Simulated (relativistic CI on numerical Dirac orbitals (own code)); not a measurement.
Run report: Nd⁷⁺, relativistic CI calculation

- system: Nd⁷⁺.
- method: Dirac-Coulomb-Breit CI, KLI orbitals optimised for each configuration, model QED (radiative potential, 1s self-energy scaled to tabulated hydrogen-like ionisation energies) (relativistic CI on numerical Dirac orbitals, in-house)

### Input file
```
atom Nd  Z=60  charge=7  electrons=53
nucleus A=142  rms_radius_fm=4.9123
hamiltonian dirac-coulomb  breit=on  qed=on  c_scale=1
orbitals kli  potential=per-configuration
slater_scale 1
correlation none
mixing on
configurations
  [Kr] 4d10 4f2 5s2 5p3
  [Kr] 4d10 5s2 5p5
  [Kr] 4d10 4f4 5s2 5p
end
```

Hardware: 1 CPU thread, shared host.

The program writes its results to a structured record and prints no log; tables and figures of this report are taken from that record.

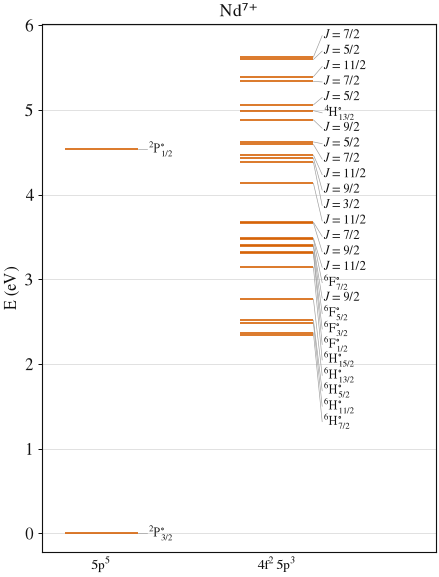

Level diagram of Nd VIII (Nd⁷⁺). The lowest level is 5p⁵ ²P°₃/₂. The first excited level, 4f² 5p³ ⁶H°₉/₂, lies at 2.34 eV. All levels drawn have odd parity, so no electric dipole line joins them. The levels are in intermediate coupling, nearer jj (mean leading weight 52 % in LS and 56 % in jj).

```tsv
Configuration	Level	E (eV)	LS purity (%)
5p⁵	²P°₃/₂	0	95
4f² 5p³	⁶H°₉/₂	2.344	56
4f² 5p³	⁶H°₇/₂	2.369	61
4f² 5p³	⁶H°₁₁/₂	2.487	60
4f² 5p³	⁶H°₅/₂	2.518	77
4f² 5p³	⁶H°₁₃/₂	2.766	68
4f² 5p³	⁶H°₁₅/₂	3.145	76
4f² 5p³	⁶F°₁/₂	3.309	69
4f² 5p³	⁶F°₃/₂	3.322	66
4f² 5p³	⁶F°₅/₂	3.390	67
4f² 5p³	[4f₅/₂ 4f₇/₂ 5p₃/₂] J = 9/2	3.410	21
4f² 5p³	⁶F°₇/₂	3.477	60
4f² 5p³	[4f₅/₂ 4f₇/₂ 5p₃/₂] J = 11/2	3.487	42
4f² 5p³	J = 9/2 (odd, mixed)	3.665	49
4f² 5p³	[4f₅/₂ 4f₇/₂ 5p₃/₂] J = 7/2	3.675	30
4f² 5p³	J = 11/2 (odd, mixed)	4.135	39
4f² 5p³	[4f₅/₂ 4f₇/₂ 5p₃/₂] J = 3/2	4.384	61
4f² 5p³	[(4f₇/₂)² 5p₃/₂] J = 9/2	4.432	30
```

### Summary

- outcome: converged
- lowest level: 5p⁵ ²P°₃/₂
- first excited level: 4f² 5p³ ⁶H°₉/₂, 18,907 cm⁻¹
- levels computed: 834
- SCF iterations: 29
- wall time: 0.53 s

### Remarks

Limits: configurations can be misplaced by up to about 7 % of their energy; low levels that differ in the count of f electrons can be misplaced by several ten thousand cm⁻¹; only a limited list of configurations is included, so lower levels can be missing; the computed lowest level is not the tabulated ground level; not all moves of one electron into or out of the f shell are listed, so low levels are missing.
